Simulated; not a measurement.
# Preparing BiBrO (P4/nmm) as a host crystal, part 2 of 2

Aim: the runs on the perfect crystal BiBrO (P4/nmm) that a defect calculation needs first.

Plane-wave PAW DFT, PBEsol; single point of the host's primitive cell on a dense mesh (the session's first sound run).

So far: Starting point; Primitive cell on a dense mesh; Self-consistent run; Defect free supercell relaxed from its symmetric sites.

### 5. Defect free supercell relaxed from displaced atoms

This step: plane-wave PAW DFT, PBEsol; relaxation of the defect-free supercell from random displacements, a test of the host's stability.

File pristine.rattled/input.yaml:

```yaml
crystal:
  lattice:
    - [7.8101504229, 7.8101504229, 0.0]
    - [-7.8101504229, 7.8101504229, 0.0]
    - [0.0, 0.0, 8.3389977327]
  atoms:
    - { symbol: Bi, position: [0.125, 0.125, 0.849602579] }
    - { symbol: Bi, position: [0.375, 0.375, 0.849602579] }
    - { symbol: Bi, position: [0.125, 0.375, 0.150397421] }
    - { symbol: Bi, position: [0.375, 0.125, 0.150397421] }
    - { symbol: Br, position: [0.125, 0.375, 0.6641212579] }
    - { symbol: Br, position: [0.375, 0.125, 0.6641212579] }
    - { symbol: Br, position: [0.125, 0.125, 0.3358787421] }
    - { symbol: Br, position: [0.375, 0.375, 0.3358787421] }
    - { symbol: O, position: [0.0, 0.0, 0.0] }
    - { symbol: O, position: [0.25, 0.25, 0.0] }
    - { symbol: O, position: [0.0, 0.25, 0.0] }
    - { symbol: O, position: [0.25, 0.0, 0.0] }
    - { symbol: Bi, position: [0.125, 0.625, 0.849602579] }
    - { symbol: Bi, position: [0.375, 0.875, 0.849602579] }
    - { symbol: Bi, position: [0.125, 0.875, 0.150397421] }
    - { symbol: Bi, position: [0.375, 0.625, 0.150397421] }
    - { symbol: Br, position: [0.125, 0.875, 0.6641212579] }
    - { symbol: Br, position: [0.375, 0.625, 0.6641212579] }
    - { symbol: Br, position: [0.125, 0.625, 0.3358787421] }
    - { symbol: Br, position: [0.375, 0.875, 0.3358787421] }
    - { symbol: O, position: [0.0, 0.5, 0.0] }
    - { symbol: O, position: [0.25, 0.75, 0.0] }
    - { symbol: O, position: [0.0, 0.75, 0.0] }
    - { symbol: O, position: [0.25, 0.5, 0.0] }
    - { symbol: Bi, position: [0.625, 0.125, 0.849602579] }
    - { symbol: Bi, position: [0.875, 0.375, 0.849602579] }
    - { symbol: Bi, position: [0.625, 0.375, 0.150397421] }
    - { symbol: Bi, position: [0.875, 0.125, 0.150397421] }
    - { symbol: Br, position: [0.625, 0.375, 0.6641212579] }
    - { symbol: Br, position: [0.875, 0.125, 0.6641212579] }
    - { symbol: Br, position: [0.625, 0.125, 0.3358787421] }
    - { symbol: Br, position: [0.875, 0.375, 0.3358787421] }
    - { symbol: O, position: [0.5, 0.0, 0.0] }
    - { symbol: O, position: [0.75, 0.25, 0.0] }
    - { symbol: O, position: [0.5, 0.25, 0.0] }
    - { symbol: O, position: [0.75, 0.0, 0.0] }
    - { symbol: Bi, position: [0.625, 0.625, 0.849602579] }
    - { symbol: Bi, position: [0.875, 0.875, 0.849602579] }
    - { symbol: Bi, position: [0.625, 0.875, 0.150397421] }
    - { symbol: Bi, position: [0.875, 0.625, 0.150397421] }
    - { symbol: Br, position: [0.625, 0.875, 0.6641212579] }
    - { symbol: Br, position: [0.875, 0.625, 0.6641212579] }
    - { symbol: Br, position: [0.625, 0.625, 0.3358787421] }
    - { symbol: Br, position: [0.875, 0.875, 0.3358787421] }
    - { symbol: O, position: [0.5, 0.5, 0.0] }
    - { symbol: O, position: [0.75, 0.75, 0.0] }
    - { symbol: O, position: [0.5, 0.75, 0.0] }
    - { symbol: O, position: [0.75, 0.5, 0.0] }
basis:
  ecutwfc: 340
  xc_grid: 2
hamiltonian:
  xc: pbesol
kpoints:
  mp_grid: { grid: [1, 1, 1] }
scf:
  occupations: { method: fermi_dirac, width: 0.01 }
  max_iter: 80
output:
  forces: true
relax:
  f_tol: 0.01
  max_steps: 120
  random_displacement: { amplitude: 0.08, seed: 57 }
checkpoint:
  write: "../pristine.rattled.run"
  compress: false
  write_wavefunctions: false
  write_every: 100000
```

Started as:

```
dft run input.yaml --threads 4 --pin off --max-ram 7536MiB --backend cpu --events-out ev --progress --plain --runs-dir out
```

Numbers of over 12 decimals in the logs are rounded to 6 here.

The program printed:

```text
[...]
Crystal: 48 atoms, lattice volume = 1017.332 Å³
Basis set: ecut = 340 eV, 14461 PW (Γ), exchange–correlation on 144×144×108 points (8 copies of the dense FFT grid, shifted against one another)
Bands: 272, of which v1, the nominal top of the filled ones, is band 224 counted from 1 (223 counted from 0)
Symmetry: 1 space group operations
k-points: 1
[...]
SCF iter   1: F=—  HF=-248639.917163 eV  |F-HF|=—  |Δ(HF+E_count)|=         —  Δρ=1.07e-2  dr2=7.51e-1  ethr=1.77e-3  ⟨swp⟩=7.0  Hψ=1110  notcnv=0
[...]
SCF iter   8: F=-248639.741095 eV  HF=-248639.741096 eV  |F-HF|=9.89e-7  |Δ(HF+E_count)|=   7.28e-7  Δρ=1.35e-5  dr2=1.74e-6  ethr=5.58e-10  ⟨swp⟩=4.0  Hψ=836  notcnv=0
SCF 1 converged in 8 iterations: F = -248639.741095 eV  dr2 = 1.74e-6
[...]
relax step   1: F+E_penalty+E_count = -248639.74109523 eV  Δ(F+E_penalty+E_count) = +0.000e0 eV  max|allowed force component| = 1.353e0 eV/Å  Δτ_max = 0.0000 Å  (8 SCF iters, dr2 threshold 2.50e-6 eV, accepted)
[...]
relax step   2: F+E_penalty+E_count = -248640.14024883 eV  Δ(F+E_penalty+E_count) = -3.992e-1 eV  max|allowed force component| = 1.190e0 eV/Å  Δτ_max = 0.1939 Å  (6 SCF iters, dr2 threshold 1.00e-4 eV, accepted)
relax step   3: F+E_penalty+E_count = -248640.80420124 eV  Δ(F+E_penalty+E_count) = -6.640e-1 eV  max|allowed force component| = 4.325e-2 eV/Å  Δτ_max = 0.1278 Å  (6 SCF iters, dr2 threshold 8.85e-5 eV, accepted)
relax step   4: F+E_penalty+E_count = -248640.80423929 eV  Δ(F+E_penalty+E_count) = -3.805e-5 eV  max|allowed force component| = 4.404e-2 eV/Å  Δτ_max = 0.0000 Å  (5 SCF iters, accepted)
relax step   5: F+E_penalty+E_count = -248640.80539296 eV  Δ(F+E_penalty+E_count) = -1.154e-3 eV  max|allowed force component| = 4.250e-3 eV/Å  Δτ_max = 0.0066 Å  (6 SCF iters, dr2 threshold 1.21e-7 eV, accepted)
[...]
SCF iter   3: F=-248640.805393 eV  HF=-248640.805393 eV  |F-HF|=2.50e-9  |Δ(HF+E_count)|=   6.55e-9  Δρ=6.72e-7  dr2=3.65e-9  ethr=1.07e-11  ⟨swp⟩=3.0  Hψ=719  notcnv=0
SCF 6 converged in 3 iterations: F = -248640.805393 eV  dr2 = 3.65e-9
relax step   6: F+E_penalty+E_count = -248640.80539304 eV  Δ(F+E_penalty+E_count) = -7.890e-8 eV  max|allowed force component| = 4.262e-3 eV/Å  Δτ_max = 0.0000 Å  (3 SCF iters, accepted)
SCF converged after 3 iterations
Free energy (F): -248640.805393 eV
[...]
Internal energy: -248640.805393 eV  (E = F + TS)
E sigma→0 (E₀):  -248640.805393 eV
Fermi energy:    8.170937 eV
[...]
--- Forces (eV/Å), atoms counted from 1 ---
  atom   1  Bi    -0.00068564     0.00056371     0.00189519
  atom   2  Bi    -0.00029399    -0.00030415     0.00298899
  atom   3  Bi     0.00090992     0.00049179    -0.00161472
  atom   4  Bi     0.00136984     0.00005636    -0.00271874
  atom   5  Br    -0.00007364     0.00023434    -0.00024890
  atom   6  Br    -0.00069874    -0.00031490    -0.00125321
  atom   7  Br     0.00028953     0.00048752     0.00023584
  atom   8  Br    -0.00032936     0.00095052     0.00038998
  atom   9  O     -0.00082564    -0.00012689    -0.00044343
  atom  10  O     -0.00131672     0.00005226    -0.00034695
  atom  11  O      0.00018121    -0.00092217    -0.00007582
  atom  12  O      0.00049041     0.00015517     0.00078086
  atom  13  Bi     0.00020576    -0.00071375     0.00167140
  atom  14  Bi     0.00028839    -0.00085431     0.00426207
  atom  15  Bi     0.00045466     0.00060013    -0.00117056
  atom  16  Bi     0.00007022     0.00054859    -0.00248199
  atom  17  Br    -0.00029646    -0.00014858    -0.00074153
  atom  18  Br    -0.00024742    -0.00021743    -0.00041775
  atom  19  Br     0.00024840     0.00002808     0.00074844
  atom  20  Br    -0.00067663     0.00002158     0.00051826
  atom  21  O      0.00023750     0.00017795    -0.00052169
  atom  22  O     -0.00030446     0.00100977    -0.00006364
  atom  23  O      0.00019463    -0.00078392    -0.00003877
  atom  24  O     -0.00029274    -0.00091512    -0.00045748
  atom  25  Bi    -0.00068768     0.00020103     0.00179226
  atom  26  Bi     0.00031445     0.00086468     0.00318410
  atom  27  Bi     0.00053093     0.00005169    -0.00079504
  atom  28  Bi    -0.00033978    -0.00002005    -0.00347881
  atom  29  Br    -0.00021508    -0.00046954    -0.00111787
  atom  30  Br     0.00015600    -0.00102745    -0.00106410
  atom  31  Br     0.00051536    -0.00044968    -0.00032041
  atom  32  Br    -0.00051257    -0.00028104     0.00012006
  atom  33  O     -0.00029811    -0.00002924     0.00034955
  atom  34  O      0.00087978    -0.00038714    -0.00001881
  atom  35  O      0.00043344     0.00004854    -0.00065596
  atom  36  O      0.00024463     0.00061898    -0.00057781
  atom  37  Bi     0.00033205    -0.00066273     0.00183540
  atom  38  Bi     0.00012658     0.00064988     0.00380844
  atom  39  Bi     0.00006745    -0.00005717    -0.00095249
  atom  40  Bi    -0.00046053     0.00012679    -0.00245757
  atom  41  Br    -0.00031448     0.00029639    -0.00052651
  atom  42  Br     0.00000772    -0.00113109    -0.00063058
  atom  43  Br     0.00040716     0.00079962    -0.00030899
  atom  44  Br     0.00082440     0.00056368     0.00128696
  atom  45  O      0.00006996     0.00060661    -0.00037429
  atom  46  O      0.00002288    -0.00011998     0.00075019
  atom  47  O     -0.00066715     0.00003620    -0.00054749
  atom  48  O     -0.00033431    -0.00030462    -0.00017753
  max |Σ_I F_I| component: 1.86e-5 eV/Å
--- Relaxed structure (6 steps of the walk, 6 accepted, 0 SCFs on fresh bases) ---
  F+E_penalty+E_count = -248640.80539304 eV   max|allowed force component| = 4.262e-3 eV/Å
  atoms:
    - { symbol: Bi, position: [0.125485, 0.124773, 0.851329] }
    - { symbol: Bi, position: [0.375491, 0.374781, 0.851323] }
    - { symbol: Bi, position: [0.125465, 0.374790, 0.151127] }
    - { symbol: Bi, position: [0.375464, 0.124798, 0.151154] }
    - { symbol: Br, position: [0.125503, 0.374777, 0.662558] }
    - { symbol: Br, position: [0.375531, 0.124743, 0.662584] }
    - { symbol: Br, position: [0.125470, 0.124771, 0.339923] }
    - { symbol: Br, position: [0.375474, 0.374719, 0.339924] }
    - { symbol: O, position: [0.000493, -0.000207, 0.001239] }
    - { symbol: O, position: [0.250502, 0.249757, 0.001243] }
    - { symbol: O, position: [0.000495, 0.249802, 0.001225] }
    - { symbol: O, position: [0.250486, -0.000234, 0.001203] }
    - { symbol: Bi, position: [0.125503, 0.624790, 0.851326] }
    - { symbol: Bi, position: [0.375498, 0.874795, 0.851287] }
    - { symbol: Bi, position: [0.125480, 0.874780, 0.151103] }
    - { symbol: Bi, position: [0.375482, 0.624780, 0.151149] }
    - { symbol: Br, position: [0.125510, 0.874778, 0.662553] }
    - { symbol: Br, position: [0.375505, 0.624761, 0.662543] }
    - { symbol: Br, position: [0.125479, 0.624786, 0.339890] }
    - { symbol: Br, position: [0.375509, 0.874744, 0.339901] }
    - { symbol: O, position: [0.000486, 0.499803, 0.001246] }
    - { symbol: O, position: [0.250491, 0.749763, 0.001228] }
    - { symbol: O, position: [0.000489, 0.749804, 0.001209] }
    - { symbol: O, position: [0.250502, 0.499768, 0.001229] }
    - { symbol: Bi, position: [0.625493, 0.124778, 0.851359] }
    - { symbol: Bi, position: [0.875473, 0.374779, 0.851309] }
    - { symbol: Bi, position: [0.625477, 0.374796, 0.151132] }
    - { symbol: Bi, position: [0.875492, 0.124787, 0.151170] }
    - { symbol: Br, position: [0.625522, 0.374795, 0.662593] }
    - { symbol: Br, position: [0.875517, 0.124836, 0.662581] }
    - { symbol: Br, position: [0.625500, 0.124812, 0.339936] }
    - { symbol: Br, position: [0.875527, 0.374801, 0.339936] }
    - { symbol: O, position: [0.500489, -0.000226, 0.001218] }
    - { symbol: O, position: [0.750493, 0.249812, 0.001238] }
    - { symbol: O, position: [0.500487, 0.249776, 0.001265] }
    - { symbol: O, position: [0.750485, -0.000204, 0.001251] }
    - { symbol: Bi, position: [0.625489, 0.624797, 0.851329] }
    - { symbol: Bi, position: [0.875478, 0.874782, 0.851296] }
    - { symbol: Bi, position: [0.625478, 0.874787, 0.151126] }
    - { symbol: Bi, position: [0.875491, 0.624780, 0.151132] }
    - { symbol: Br, position: [0.625497, 0.874772, 0.662546] }
    - { symbol: Br, position: [0.875526, 0.624846, 0.662555] }
    - { symbol: Br, position: [0.625464, 0.624769, 0.339941] }
    - { symbol: Br, position: [0.875451, 0.874820, 0.339871] }
    - { symbol: O, position: [0.500485, 0.499770, 0.001232] }
    - { symbol: O, position: [0.750493, 0.749800, 0.001202] }
    - { symbol: O, position: [0.500492, 0.749764, 0.001240] }
    - { symbol: O, position: [0.750497, 0.499803, 0.001241] }
```

The job ended after 13 s (4 threads of Intel Xeon Platinum 8488C (Sapphire Rapids), shared host; peak memory 1 GiB).

Relaxation path:

| step | energy less that of the first step (eV) | largest force component (eV/Å) |
| --- | --- | --- |
| 1 | 0.0000 | 1.3531 |
| 2 | -0.3992 | 1.1899 |
| 3 | -1.0631 | 0.0432 |
| 4 | -1.0631 | 0.0440 |
| 5 | -1.0643 | 0.0043 |
| 6 | -1.0643 | 0.0043 |

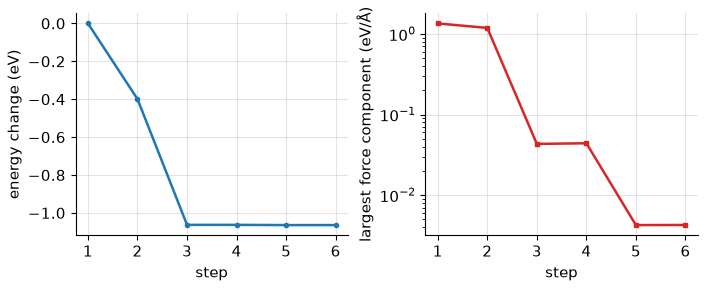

Energy and largest force along the relaxation.

The atoms that moved most (Å, from the sites as typed, ahead of the random displacement, the mean shift of all atoms taken out):

| atom | dx | dy | dz | length |
| --- | --- | --- | --- | --- |
| Br43 | 0.000 | 0.000 | 0.024 | 0.024 |
| Br31 | 0.000 | 0.000 | 0.024 | 0.024 |
| Br32 | 0.000 | 0.000 | 0.024 | 0.024 |
| Br8 | 0.000 | -0.001 | 0.023 | 0.023 |
| Br18 | 0.000 | 0.000 | -0.023 | 0.023 |
| Br7 | 0.000 | 0.000 | 0.023 | 0.023 |
| Br41 | 0.000 | 0.000 | -0.023 | 0.023 |
| Br17 | 0.000 | 0.000 | -0.023 | 0.023 |

The relaxation ends 22 meV an atom lower than the displaced start, with a largest force component of 0.0043 eV/Å.

### 6. Outcome

```yaml
supercell_relaxed_in_its_symmetry_less_the_displaced_and_relaxed_one: 0.000 eV
energy_an_atom_at_the_zone_centre_alone_less_that_on_the_dense_mesh: 0.035 eV
```

**Reading.** Step 4: From the first step to the last the energy fell by 0.024 eV, and the largest move was 0.023 Å (Br5 and 15 other atoms alike). Step 5: The energy fell by 1.064 eV from the randomly displaced start; against the sites as typed, Br43 ends farthest off, by 0.02 Å, once the mean shift is taken out. The displaced cell ends within 0.01 eV of the symmetric one relaxed in its symmetry, so no lower structure shows in this supercell. All at zero temperature.

[Logs are printed without paths, hosts, clocks, repeated set-up lines and the standing remarks that a program may print on its own settings, such as how far it seeks lower states.]

[Hosts, paths, dates, database ids (printed as entryN), source tags and the programs' standing remarks are cut or masked in the printed files.]

[Runs of the host that timed out are not shown.]

[For some hosts the program warned that the k-mesh of the response run may be too coarse for force constants and the static dielectric constant; such warnings are not always shown.]

[The program warned that the k-mesh of a response run behind this text may be too coarse: force constants, and the static dielectric constant and all else formed from them, are not shown converged.]
